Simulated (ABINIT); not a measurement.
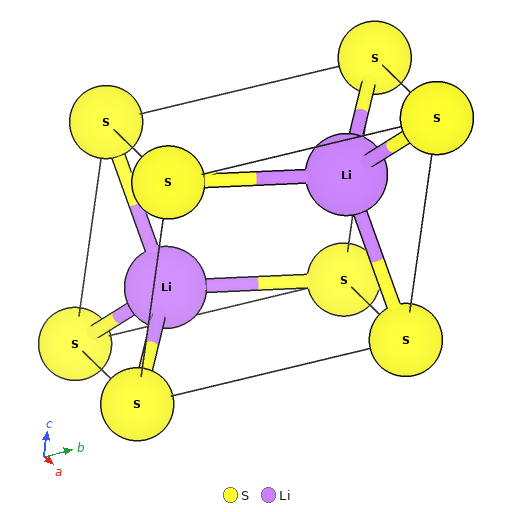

System: Li₂S, space group Fm-3m (No. 225). The picture shows the cell.

Input file:
```
ndtset 3

pp_dirpath "./"
pseudos "S.upf, Li.upf"

acell 7.4395177799 7.4395177799 7.4395177799
rprim
     0.0000000000     0.7071067812     0.7071067812
     0.7071067812     0.0000000000     0.7071067812
     0.7071067812     0.7071067812     0.0000000000
ntypat 2
znucl 16 3
natom 3
typat 1 2 2
chkprim 0
chksymtnons 0
tolsym 1.0e-6
xred
            0.0            0.0            0.0
            3/4            3/4            3/4
            1/4            1/4            1/4

ecut 37.0
ecutsm 0.5

ngkpt 4 4 4
nshiftk 4
shiftk
     0.5000000000     0.5000000000     0.5000000000
     0.5000000000     0.0000000000     0.0000000000
     0.0000000000     0.5000000000     0.0000000000
     0.0000000000     0.0000000000     0.5000000000

ixc 7

nband 6
occopt 1

nstep 80
diemac 6.0

prteig 0
prtebands 0
prtwf 0
prtden 0
prtpot 0

kptopt1 1
tolvrs1 1.0e-15
prtwf1 1

iscf2 -3
rfelfd2 2
rfdir2 1 1 1
getwfk2 1
kptopt2 2
nqpt2 1
qpt2 0.0 0.0 0.0
tolwfr2 1.0e-18
prtwf2 1

rfelfd3 3
rfdir3 1 1 1
getwfk3 1
getddk3 2
kptopt3 2
nqpt3 1
qpt3 0.0 0.0 0.0
tolvrs3 1.0e-8
```

Run as:
```bash
abinit run.abi > log 2>&1
mrgddb < mrgddb.in > mrgddb.log 2>&1
anaddb anaddb.abi > anaddb.log 2>&1
```

Computed with ABINIT 10.8.3: Born effective charges by linear response at the zone centre, in units of the proton charge, Cartesian axes of the given cell; plane-wave DFT, no spin polarisation. Level: LDA.

- k mesh: 4×4×4
- occupations: fixed
- potentials: PseudoDojo NC SR LDA v0.4.1 standard
- wave cutoff: 1007 eV
- program settings: cutoff over hint 1

Describe the result: the mean Born effective charge of each atom. The cases: S; Li 1; Li 2.

The largest in size is that of S, −1.83 e, and the charges add up to 0.00 e. The charges are isotropic.

```json
{"atom": "S", "mean Born effective charge (e)": "-1.832"}
{"atom": "Li 1", "mean Born effective charge (e)": "0.916"}
{"atom": "Li 2", "mean Born effective charge (e)": "0.916"}
```

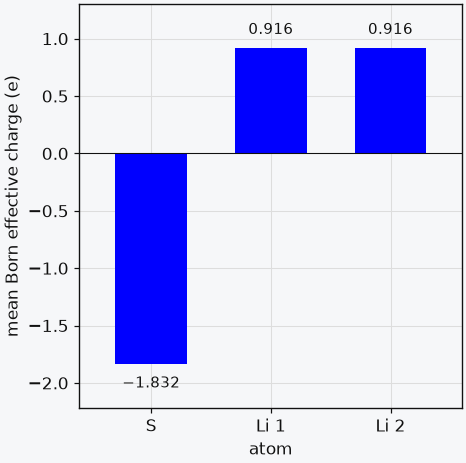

Note: shifted mesh, misses the zone centre.

Cost: the ABINIT run behind this (3 atoms in its input) needed 4.1 min on one thread of Arm Neoverse V1. The host was shared, so the time is rough.
